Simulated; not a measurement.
# Sr_i in SrCl₂: formation energy and charge states

A Sr interstitial, placed in a void with 8 neighbours (Sr_i) in SrCl₂ (Fm3̄m), in a supercell of 54 atoms. The energies are PBEsol results of an electronic-structure code. Zero on the horizontal axis is the valence edge.

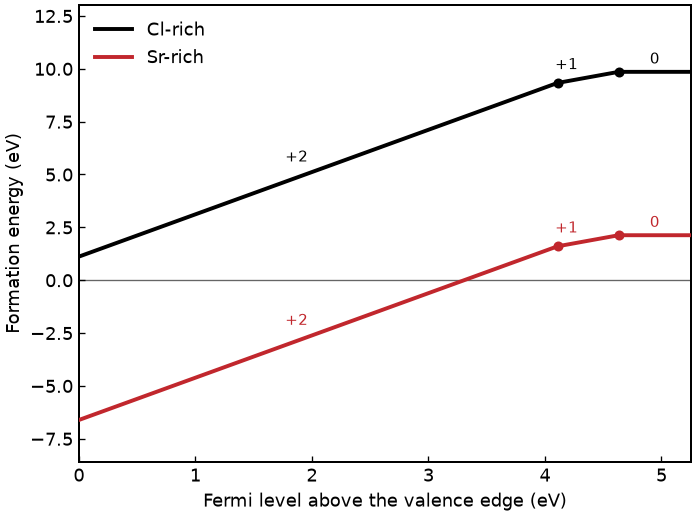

As the Fermi level rises through the gap, the lowest state goes +2 → +1 → 0. The transition levels are ε(+2/+1) = 4.11 eV and ε(+1/0) = 4.63 eV, counted from the valence edge. Going from Cl-rich to Sr-rich conditions lowers all formation energies by 7.73 eV and leaves the transition levels where they are. Under Sr-rich conditions the energy falls below zero for some positions of the Fermi level, where the crystal would take up the defect by itself. Compounds other than the host aren't considered in these limits. Charge states from +2 to −1 were run. In charge state −1 carriers would sit in a band of the host, so it is left out. Only this site was run; in some charge states another one may be lower. The corrections for finite cell size reach 1.27 eV. The gap of 5.25 eV is that of PBEsol, which is as a rule too small; with a hybrid functional levels can move by an eV or more too.

Values given without a source come from calculations.

Measured cost of this study's runs, whether or not they are used above, all on 4 threads of Arm Neoverse V2, shared host:

| run | level | formula | atoms | charge | k-mesh | cutoff | runs | wall time |
| --- | --- | --- | --- | --- | --- | --- | --- | --- |
| relaxation of atoms | PBEsol, spin-polarised | Sr19Cl36 | 55 | -1 | 1×1×1 | 420 eV | 1 | 3.9 min |
| relaxation of atoms | PBEsol | Sr19Cl36 | 55 | 0 | 1×1×1 | 420 eV | 1 | 1.9 min |
| relaxation of atoms | PBEsol, spin-polarised | Sr19Cl36 | 55 | +1 | 1×1×1 | 420 eV | 1 | 3.2 min |
| relaxation of atoms | PBEsol | Sr19Cl36 | 55 | +2 | 1×1×1 | 420 eV | 1 | 57 s |
| relaxation of atoms | PBEsol, spin-polarised | Sr19Cl36 | 55 | 0 | 1×1×1 | 420 eV | 1 | 2.2 min |
| relaxation of atoms | PBEsol | SrCl2 | 27 | 0 | 2×1×1 | 420 eV | 1 | 6.1 s |
| SCF and bands | PBEsol | SrCl2 | 3 | 0 | 7×7×7 | 420 eV | 2 | 1.1 to 1.3 s each |
| SCF and fields at the nuclei, from a saved state | PBEsol, spin-polarised | Sr19Cl36 | 55 | -1 | 2×2×2 | 420 eV | 1 | 5.5 min |
| SCF, from a saved state | PBEsol | Sr19Cl36 | 55 | 0 | 2×2×2 | 420 eV | 4 | 2.5 to 3.4 min each |
| SCF and fields at the nuclei, from a saved state | PBEsol, spin-polarised | Sr19Cl36 | 55 | +1 | 2×2×2 | 420 eV | 1 | 3.8 min |
| SCF, from a saved state | PBEsol | Sr19Cl36 | 55 | +2 | 2×2×2 | 420 eV | 1 | 1.9 min |
| SCF and fields at the nuclei, from a saved state | PBEsol, spin-polarised | Sr19Cl36 | 55 | 0 | 2×2×2 | 420 eV | 1 | 4.1 min |
| SCF | PBEsol | SrCl2 | 27 | 0 | 4×2×2 | 420 eV | 1 | 15 s |
| place-levels (post-processing) | PBEsol | Sr19Cl36 | 55 | 0 | – | – | 1 | 0.48 s |

Each time is that of one step. Some steps read the files of earlier runs, which need not all be listed here.
